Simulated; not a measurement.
**AlSiH (singlet): PBE, r2SCAN, B97M-V over a scan of the angle Al2–Si1–H3, cc-pVTZ**

Aim: run AlSiH (singlet) with these functionals over a scan of the angle Al2–Si1–H3, and hold them against the top wave-function level at the same points.

Program: an electronic-structure code, Gaussian basis. Level of theory: cc-pVTZ, all electrons in the functionals. These are calculated values, not measurements.

To be run: PBE, r2SCAN, B97M-V, at 70.6°; 78.2°; 86.7°; 108.5°; 125.5°; 143.9°; 157.5°; 180.0°.

17 further runs of the same task are left out: 2 for a known fault of the program, 9 that didn't finish, 6 set aside as unsound or not needed.

## (1) The system

The geometry derives from a PBE0/def2-TZVP stationary point (not a proven minimum). One angle is set to the value named; bond lengths are kept.

3 atoms, charge 0, spin multiplicity 1.

Atoms are counted from 1 here; the program's logs count them from 0.

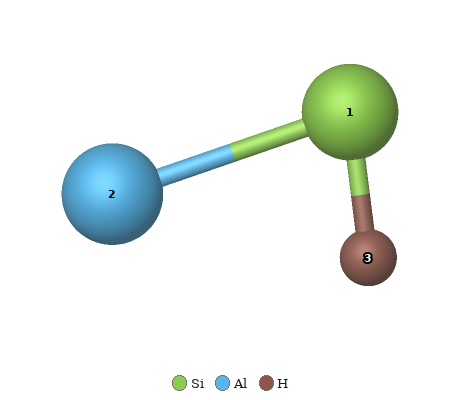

The geometry (silicon green, aluminium blue, hydrogen brown); atoms are numbered from 1 in the order of the file.

No dispersion term is added; B97M-V holds VV10 nonlocal correlation.

The geometry shown and the zero of energy belong to the point 78.2°. The yardstick, UCCSD(T), and other wave-function levels (R restricted, U unrestricted, valence and pair active spaces) come from earlier runs.

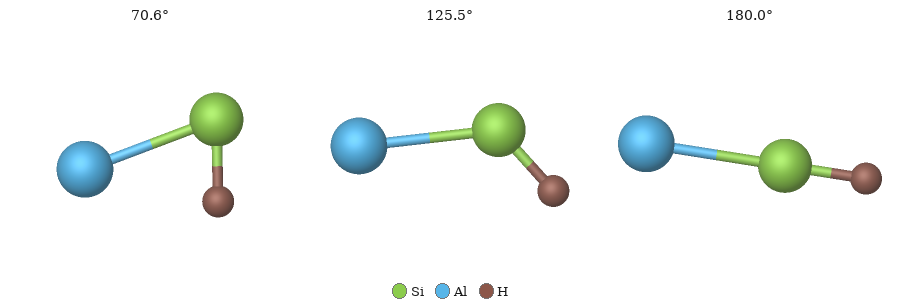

Three points of the scan; sticks are drawn by distance.

## (2) PBE, 70.6°

in.yaml reads:

```yaml
crystal:
  periodic: [false, false, false]
  atoms:
    - {symbol: Si, position_ang: [0.000000, -0.149385, 1.274189]}
    - {symbol: Al, position_ang: [0.000000, 0.105048, -1.360074]}
    - {symbol: H, position_ang: [0.000000, 1.350477, 0.903479]}
basis:
  gaussian: {orbitals: cc-pVTZ}
magnetization: {spin_polarized: true, initial_magnetization: 0}
hamiltonian: {xc: {name: PBE}}
output: {orbitals: {seedname: orbitals}}
```

Started as:

```console
> dft run in.yaml --threads 1 --pin off --events-out ev --progress --plain --max-ram 2393MiB
```

Output (excerpt; [...] marks lines left out):

```text
Functional definition: PBE
  name "PBE"
  cite "Perdew, Burke & Ernzerhof, Phys. Rev. Lett. 77, 3865 (1996) doi:10.1103/PhysRevLett.77.3865"
  parent pbe
[...]
608 factors; their error is unknown
[...]
mean field -14480.67248775 eV, -532.1548985726 hartree, gradient 2.5e-6 eV, S^2 1.005916; 13 other end points of the search recorded, 0 dependent functions left out
reference -14480.67251812 eV, -532.1548996885 hartree; 14, 14 occupied and 68, 68 virtual orbitals, 608 factors
Total energy: -14480.67251812 eV, -532.1548996885 hartree
```

It took 18 s on 1 thread of Intel Xeon Platinum 8375C at 2.90GHz, shared host.

From the report: ⟨S²⟩ of the determinant 1.006 (pure singlet: 0.00). The determinant is far from a pure spin state, so its energy mixes those of several spin states (harmless only where they are near-degenerate, as at dissociation).

## (3) PBE, 78.2°

in.yaml reads:

```yaml
crystal:
  periodic: [false, false, false]
  atoms:
    - {symbol: Si, position_ang: [0.000000, -0.066010, 1.277710]}
    - {symbol: Al, position_ang: [0.000000, 0.014357, -1.367591]}
    - {symbol: H, position_ang: [0.000000, 1.455013, 1.006598]}
basis:
  gaussian: {orbitals: cc-pVTZ}
magnetization: {spin_polarized: true, initial_magnetization: 0}
hamiltonian: {xc: {name: PBE}}
output: {orbitals: {seedname: orbitals}}
```

The command is unchanged.

Output (excerpt; [...] marks lines left out):

```text
Functional definition: PBE
  name "PBE"
  cite "Perdew, Burke & Ernzerhof, Phys. Rev. Lett. 77, 3865 (1996) doi:10.1103/PhysRevLett.77.3865"
  parent pbe
[...]
608 factors; their error is unknown
[...]
mean field -14480.66033091 eV, -532.1544518169 hartree, gradient 8.5e-6 eV, S^2 1.003815; 13 other end points of the search recorded, 0 dependent functions left out
reference -14480.66036136 eV, -532.1544529358 hartree; 14, 14 occupied and 68, 68 virtual orbitals, 608 factors
Total energy: -14480.66036136 eV, -532.1544529358 hartree
```

Run time: 18 s. Hardware: 1 thread of Intel Xeon Platinum 8375C at 2.90GHz, shared host.

From the report: ⟨S²⟩ of the determinant 1.004 (pure singlet: 0.00). The determinant is far from a pure spin state, so its energy mixes those of several spin states (harmless only where they are near-degenerate, as at dissociation).

## (4) PBE, 86.7°

in.yaml reads:

```yaml
crystal:
  periodic: [false, false, false]
  atoms:
    - {symbol: Si, position_ang: [0.000000, 0.028654, 1.275002]}
    - {symbol: Al, position_ang: [0.000000, -0.088314, -1.368933]}
    - {symbol: H, position_ang: [0.000000, 1.565650, 1.117982]}
basis:
  gaussian: {orbitals: cc-pVTZ}
magnetization: {spin_polarized: true, initial_magnetization: 0}
hamiltonian: {xc: {name: PBE}}
output: {orbitals: {seedname: orbitals}}
```

Launched as before.

Output (excerpt; [...] marks lines left out):

```text
Functional definition: PBE
  name "PBE"
  cite "Perdew, Burke & Ernzerhof, Phys. Rev. Lett. 77, 3865 (1996) doi:10.1103/PhysRevLett.77.3865"
  parent pbe
[...]
608 factors; their error is unknown
[...]
mean field -14480.64741211 eV, -532.1539770598 hartree, gradient 8.6e-6 eV, S^2 1.005061; 13 other end points of the search recorded, 0 dependent functions left out
reference -14480.64744283 eV, -532.1539781885 hartree; 14, 14 occupied and 68, 68 virtual orbitals, 608 factors
Total energy: -14480.64744283 eV, -532.1539781885 hartree
```

Run time: 18 s. Hardware: 1 thread of Intel Xeon Platinum 8375C at 2.90GHz, shared host.

From the report: ⟨S²⟩ of the determinant 1.005 (pure singlet: 0.00). The determinant is far from a pure spin state, so its energy mixes those of several spin states (harmless only where they are near-degenerate, as at dissociation).

From 78.2°: +0.3 kcal/mol.

## (5) PBE, 108.5°

in.yaml reads:

```yaml
crystal:
  periodic: [false, false, false]
  atoms:
    - {symbol: Si, position_ang: [0.000000, 0.268167, 1.236133]}
    - {symbol: Al, position_ang: [0.000000, -0.346647, -1.337985]}
    - {symbol: H, position_ang: [0.000000, 1.807125, 1.372584]}
basis:
  gaussian: {orbitals: cc-pVTZ}
magnetization: {spin_polarized: true, initial_magnetization: 0}
hamiltonian: {xc: {name: PBE}}
output: {orbitals: {seedname: orbitals}}
```

Same command.

Output (excerpt; [...] marks lines left out):

```text
Functional definition: PBE
  name "PBE"
  cite "Perdew, Burke & Ernzerhof, Phys. Rev. Lett. 77, 3865 (1996) doi:10.1103/PhysRevLett.77.3865"
  parent pbe
[...]
608 factors; their error is unknown
[...]
mean field -14480.60058150 eV, -532.1522560667 hartree, gradient 8.6e-6 eV, S^2 1.016869; 13 other end points of the search recorded, 0 dependent functions left out
reference -14480.60061302 eV, -532.1522572249 hartree; 14, 14 occupied and 68, 68 virtual orbitals, 608 factors
Total energy: -14480.60061302 eV, -532.1522572249 hartree
```

Wall time 17 s (1 thread of Intel Xeon Platinum 8375C at 2.90GHz, shared host).

From the report: ⟨S²⟩ of the determinant 1.017 (pure singlet: 0.00). The determinant is far from a pure spin state, so its energy mixes those of several spin states (harmless only where they are near-degenerate, as at dissociation).

From 78.2°: +1.4 kcal/mol.

## (6) PBE, 125.5°

in.yaml reads:

```yaml
crystal:
  periodic: [false, false, false]
  atoms:
    - {symbol: Si, position_ang: [0.000000, 0.448659, 1.174740]}
    - {symbol: Al, position_ang: [0.000000, -0.539881, -1.280228]}
    - {symbol: H, position_ang: [0.000000, 1.950544, 1.537165]}
basis:
  gaussian: {orbitals: cc-pVTZ}
magnetization: {spin_polarized: true, initial_magnetization: 0}
hamiltonian: {xc: {name: PBE}}
output: {orbitals: {seedname: orbitals}}
```

Launched as before.

Output (excerpt; [...] marks lines left out):

```text
Functional definition: PBE
  name "PBE"
  cite "Perdew, Burke & Ernzerhof, Phys. Rev. Lett. 77, 3865 (1996) doi:10.1103/PhysRevLett.77.3865"
  parent pbe
[...]
608 factors; their error is unknown
[...]
mean field -14480.54124123 eV, -532.1500753516 hartree, gradient 7.1e-6 eV, S^2 1.021943; 13 other end points of the search recorded, 0 dependent functions left out
reference -14480.54127251 eV, -532.1500765012 hartree; 14, 14 occupied and 68, 68 virtual orbitals, 608 factors
Total energy: -14480.54127251 eV, -532.1500765012 hartree
```

It took 17 s on 1 thread of Intel Xeon Platinum 8375C at 2.90GHz, shared host.

From the report: ⟨S²⟩ of the determinant 1.022 (pure singlet: 0.00). The determinant is far from a pure spin state, so its energy mixes those of several spin states (harmless only where they are near-degenerate, as at dissociation).

From 78.2°: +2.7 kcal/mol.

## (7) PBE, 143.9°

in.yaml reads:

```yaml
crystal:
  periodic: [false, false, false]
  atoms:
    - {symbol: Si, position_ang: [0.000000, -0.018765, 0.555817]}
    - {symbol: Al, position_ang: [0.000000, -1.387091, -1.709521]}
    - {symbol: H, position_ang: [0.000000, 1.405856, 1.153704]}
basis:
  gaussian: {orbitals: cc-pVTZ}
magnetization: {spin_polarized: true, initial_magnetization: 0}
hamiltonian: {xc: {name: PBE}}
output: {orbitals: {seedname: orbitals}}
```

The command is unchanged.

Output (excerpt; [...] marks lines left out):

```text
Functional definition: PBE
  name "PBE"
  cite "Perdew, Burke & Ernzerhof, Phys. Rev. Lett. 77, 3865 (1996) doi:10.1103/PhysRevLett.77.3865"
  parent pbe
[...]
608 factors; their error is unknown
[...]
mean field -14480.46634788 eV, -532.1473230721 hartree, gradient 7.0e-6 eV, S^2 1.019275; 12 other end points of the search recorded, 0 dependent functions left out
reference -14480.46637983 eV, -532.1473242460 hartree; 14, 14 occupied and 68, 68 virtual orbitals, 608 factors
Total energy: -14480.46637983 eV, -532.1473242460 hartree
```

It took 18 s on 1 thread of Intel Xeon Platinum 8375C at 2.90GHz, shared host.

From the report: ⟨S²⟩ of the determinant 1.019 (pure singlet: 0.00). The determinant is far from a pure spin state, so its energy mixes those of several spin states (harmless only where they are near-degenerate, as at dissociation).

From 78.2°: +4.5 kcal/mol.

## (8) PBE, 157.5°

in.yaml reads:

```yaml
crystal:
  periodic: [false, false, false]
  atoms:
    - {symbol: Si, position_ang: [0.000000, 0.094373, 0.441675]}
    - {symbol: Al, position_ang: [0.000000, -1.532553, -1.645712]}
    - {symbol: H, position_ang: [0.000000, 1.438180, 1.204037]}
basis:
  gaussian: {orbitals: cc-pVTZ}
magnetization: {spin_polarized: true, initial_magnetization: 0}
hamiltonian: {xc: {name: PBE}}
output: {orbitals: {seedname: orbitals}}
```

Launched as before.

Output (excerpt; [...] marks lines left out):

```text
Functional definition: PBE
  name "PBE"
  cite "Perdew, Burke & Ernzerhof, Phys. Rev. Lett. 77, 3865 (1996) doi:10.1103/PhysRevLett.77.3865"
  parent pbe
[...]
608 factors; their error is unknown
[...]
mean field -14480.41858363 eV, -532.1455677683 hartree, gradient 7.1e-6 eV, S^2 1.014680; 12 other end points of the search recorded, 0 dependent functions left out
reference -14480.41861583 eV, -532.1455689514 hartree; 14, 14 occupied and 68, 68 virtual orbitals, 608 factors
Total energy: -14480.41861583 eV, -532.1455689514 hartree
```

It took 24 s on 1 thread of Intel Xeon Platinum 8375C at 2.90GHz, shared host.

From the report: ⟨S²⟩ of the determinant 1.015 (pure singlet: 0.00). The determinant is far from a pure spin state, so its energy mixes those of several spin states (harmless only where they are near-degenerate, as at dissociation).

From 78.2°: +5.6 kcal/mol.

## (9) PBE, 180.0°

in.yaml reads:

```yaml
crystal:
  periodic: [false, false, false]
  atoms:
    - {symbol: Si, position_ang: [0.000000, 0.000000, -0.367175]}
    - {symbol: Al, position_ang: [0.000000, 0.000000, 2.279346]}
    - {symbol: H, position_ang: [0.000000, 0.000000, -1.912171]}
basis:
  gaussian: {orbitals: cc-pVTZ}
magnetization: {spin_polarized: true, initial_magnetization: 0}
hamiltonian: {xc: {name: PBE}}
output: {orbitals: {seedname: orbitals}}
```

Same command.

Output (excerpt; [...] marks lines left out):

```text
Functional definition: PBE
  name "PBE"
  cite "Perdew, Burke & Ernzerhof, Phys. Rev. Lett. 77, 3865 (1996) doi:10.1103/PhysRevLett.77.3865"
  parent pbe
[...]
608 factors; their error is unknown
[...]
mean field -14480.38343708 eV, -532.1442761561 hartree, gradient 6.2e-5 eV, S^2 1.010300; 9 other end points of the search recorded, 0 dependent functions left out
reference -14480.38346969 eV, -532.1442773545 hartree; 14, 14 occupied and 68, 68 virtual orbitals, 608 factors
Total energy: -14480.38346969 eV, -532.1442773545 hartree
```

It took 9 s on 1 thread of Intel Xeon Platinum 8375C at 2.90GHz, shared host.

From the report: ⟨S²⟩ of the determinant 1.010 (pure singlet: 0.00). The determinant is far from a pure spin state, so its energy mixes those of several spin states (harmless only where they are near-degenerate, as at dissociation).

From 78.2°: +6.4 kcal/mol.

## (10) r2SCAN, 70.6°

in.yaml reads:

```yaml
crystal:
  periodic: [false, false, false]
  atoms:
    - {symbol: Si, position_ang: [0.000000, -0.149385, 1.274189]}
    - {symbol: Al, position_ang: [0.000000, 0.105048, -1.360074]}
    - {symbol: H, position_ang: [0.000000, 1.350477, 0.903479]}
basis:
  gaussian: {orbitals: cc-pVTZ}
magnetization: {spin_polarized: true, initial_magnetization: 0}
hamiltonian: {xc: {name: r2SCAN}}
```

The command is unchanged.

Output (excerpt; [...] marks lines left out):

```text
Functional definition: r2SCAN
  name "r2SCAN"
  cite "Furness, Kaplan, Ning, Perdew & Sun, J. Phys. Chem. Lett. 11, 8208 (2020) doi:10.1021/acs.jpclett.0c02405"
  cite "Furness, Kaplan, Ning, Perdew & Sun, J. Phys. Chem. Lett. 11, 9248 (2020) doi:10.1021/acs.jpclett.0c03077"
  parent r2scan
[...]
608 factors; their error is unknown
[...]
mean field -14486.86344676 eV, -532.3824121196 hartree, gradient 9.6e-6 eV, S^2 1.050922; 11 other end points of the search recorded, 0 dependent functions left out
reference -14486.86345989 eV, -532.3824126022 hartree; 14, 14 occupied and 68, 68 virtual orbitals, 608 factors
Total energy: -14486.86345989 eV, -532.3824126022 hartree
```

Wall time 34 s (1 thread of Intel Xeon Platinum 8375C at 2.90GHz, shared host).

From the report: ⟨S²⟩ of the determinant 1.051 (pure singlet: 0.00). The determinant is far from a pure spin state, so its energy mixes those of several spin states (harmless only where they are near-degenerate, as at dissociation).

## (11) r2SCAN, 78.2°

in.yaml reads:

```yaml
crystal:
  periodic: [false, false, false]
  atoms:
    - {symbol: Si, position_ang: [0.000000, -0.066010, 1.277710]}
    - {symbol: Al, position_ang: [0.000000, 0.014357, -1.367591]}
    - {symbol: H, position_ang: [0.000000, 1.455013, 1.006598]}
basis:
  gaussian: {orbitals: cc-pVTZ}
magnetization: {spin_polarized: true, initial_magnetization: 0}
hamiltonian: {xc: {name: r2SCAN}}
output: {forces: true}
```

Launched as before.

Output:

```text
Functional definition: r2SCAN
  name "r2SCAN"
  cite "Furness, Kaplan, Ning, Perdew & Sun, J. Phys. Chem. Lett. 11, 8208 (2020) doi:10.1021/acs.jpclett.0c02405"
  cite "Furness, Kaplan, Ning, Perdew & Sun, J. Phys. Chem. Lett. 11, 9248 (2020) doi:10.1021/acs.jpclett.0c03077"
  parent r2scan
  parameter k0 = 0.174
  parameter k1 = 0.065
  parameter a1 = 4.9479
  exchange = r2scan_x(k0 = k0, k1 = k1, a1 = a1)
  correlation = r2scan_c
608 factors; their error is unknown
mean field evaluation 1: about -14481.2537 eV, gradient 1.9e1 eV
mean field evaluation 2: about -14417.7600 eV, gradient 6.7e1 eV
mean field evaluation 4: about -14486.0906 eV, gradient 1.8e0 eV
mean field evaluation 8: about -14486.1246 eV, gradient 6.9e-1 eV
mean field evaluation 16: about -14486.4339 eV, gradient 1.3e0 eV
mean field evaluation 32: about -14486.8511 eV, gradient 3.8e-6 eV
mean field evaluation 64: about -14486.8361 eV, gradient 3.6e-1 eV
mean field evaluation 96: about -14486.1014 eV, gradient 2.0e-2 eV
mean field evaluation 128: about -14486.8275 eV, gradient 5.0e-1 eV
mean field evaluation 160: about -14486.8380 eV, gradient 2.0e-1 eV
mean field -14486.85107943 eV, -532.3819576288 hartree, gradient 3.7e-8 eV, S^2 1.052679; 13 other end points of the search recorded, 0 dependent functions left out
the calculation of the forces begins
reference -14486.85109260 eV, -532.3819581127 hartree; 14, 14 occupied and 68, 68 virtual orbitals, 608 factors
Total energy: -14486.85109260 eV, -532.3819581127 hartree
Atom 0 at     0.000000    -0.066010     1.277710 Å, force     0.000000    -0.046544    -0.877352 eV/Å
Atom 1 at     0.000000     0.014357    -1.367591 Å, force    -0.000000     0.002701     0.939505 eV/Å
Atom 2 at     0.000000     1.455013     1.006598 Å, force    -0.000000     0.043843    -0.062153 eV/Å
Dipole moment:     0.000000    -0.014184    -0.359474 e Å
```

It took 36 s on 1 thread of Intel Xeon Platinum 8375C at 2.90GHz, shared host.

From the report: ⟨S²⟩ of the determinant 1.053 (pure singlet: 0.00). The determinant is far from a pure spin state, so its energy mixes those of several spin states (harmless only where they are near-degenerate, as at dissociation).

(Continued in part 2 of 3.)
